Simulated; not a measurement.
C$_{2}$H$_{2}$Si: single-point calculation

C$_{2}$H$_{2}$Si, computed with RHF-CCSD(T), frozen core/def2-TZVPP.

The geometry comes from this level: PBE0-D4/def2-TZVP.

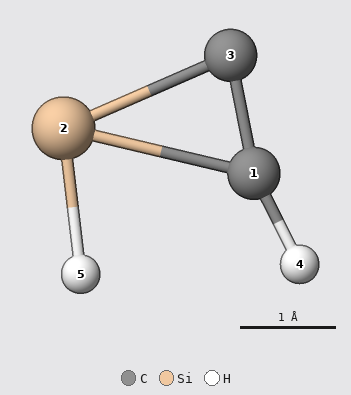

Fig. 1: The structure as given in the input (ball-and-stick view, seen on its broad side; atoms are numbered from 1 in the order of the input). Bond lengths as drawn: C–C 1.27 Å, C–H 1.07 Å, C–Si 1.92 to 2.06 Å and H–Si 1.55 Å.

Input:
```yaml
crystal:
  periodic: [false, false, false]
  atoms:
    - {symbol: C, position_ang: [-0.375407, -0.563619, -0.161998]}
    - {symbol: Si, position_ang: [1.218409, 0.212794, 0.891034]}
    - {symbol: C, position_ang: [-0.281218, 0.698960, -0.207662]}
    - {symbol: H, position_ang: [-0.686847, -1.581284, -0.291206]}
    - {symbol: H, position_ang: [1.201346, -1.327850, 1.015325]}
basis:
  gaussian: {orbitals: def2-TZVPP}
correlation: {method: ccsd_t}
```

Hardware: 2 threads of Arm Neoverse V2, 23 GiB of memory available, shared host.

Run as:
```bash
dft run in.yaml --threads 2 --pin off --events-out ev --progress --plain --max-ram 4352MiB
```

Log:
```
Functional definition: HF
  name "HF"
  cite "Fock, Z. Phys. 61, 126 (1930) doi:10.1007/BF01340294"
  parent pbe
  exchange = exact_x
  correlation = 0
785 factors; integrals over basis functions are off by at most 1.1e-3 eV
mean field evaluation 1: about -9948.9269 eV, gradient 2.7e1 eV
mean field evaluation 2: about -9948.9339 eV, gradient 2.7e1 eV
mean field evaluation 4: about -9951.3362 eV, gradient 3.1e0 eV
mean field evaluation 8: about -9951.4049 eV, gradient 2.0e-1 eV
mean field evaluation 16: about -9951.3912 eV, gradient 9.0e-1 eV
mean field -9951.40540244 eV, -365.7074032349 hartree, gradient 6.0e-6 eV, S^2 0.000000; 0 other end points of the search recorded, 0 dependent functions left out; unrestricted orbitals would lower it
mean field evaluation 32: about -9951.4168 eV, gradient 1.4e-1 eV
7 core orbitals not correlated: weight in the atoms' cores, before any rotation towards them, 1.000 or more for the frozen orbitals, at most 0.000 for the correlated occupied ones
reference -9951.40540244 eV, -365.7074032349 hartree; 7, 7 occupied and 118, 118 virtual orbitals, 785 factors
second order -11.12251671 eV of doubles, -0.00000000 eV of singles
cycle   1  -11.22425426 eV  change   -1.0e-1 eV  update   1.0e-1
cycle   2  -11.64266470 eV  change   -4.2e-1 eV  update   3.4e-2
cycle   3  -11.73300470 eV  change   -9.0e-2 eV  update   1.7e-2
cycle   4  -11.72559564 eV  change    7.4e-3 eV  update   4.8e-3
cycle   5  -11.72726244 eV  change   -1.7e-3 eV  update   2.1e-3
cycle   6  -11.72701171 eV  change    2.5e-4 eV  update   6.5e-4
cycle   7  -11.72670377 eV  change    3.1e-4 eV  update   2.2e-4
cycle   8  -11.72675851 eV  change   -5.5e-5 eV  update   1.0e-4
cycle   9  -11.72676201 eV  change   -3.5e-6 eV  update   3.3e-5
cycle  10  -11.72674586 eV  change    1.6e-5 eV  update   1.7e-5
```

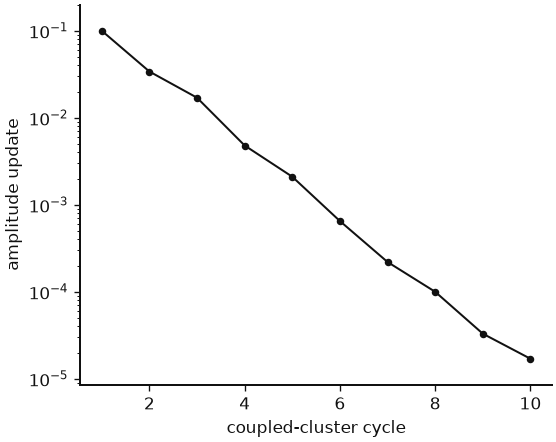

Fig. 2: Convergence of the coupled-cluster equations: amplitude update against the coupled-cluster cycle. The residual falls at every step.

```
perturbative correction -0.69851805 eV, -0.0256700647 hartree
Total energy: -9963.83066635 eV, -366.1640232612 hartree
```

Key numbers:

```csv
quantity,value
outcome,converged
total energy,−9963.8307 eV
mean-field energy,−9951.4054 eV
CCSD correlation,−11.7267 eV
(T) correction,−0.6985 eV
T1 diagnostic,0.017
SCF solution under orbital rotations,stable within restricted orbitals
wall time,6 s (CPU time 11 s)
peak memory,0.63 GiB
```
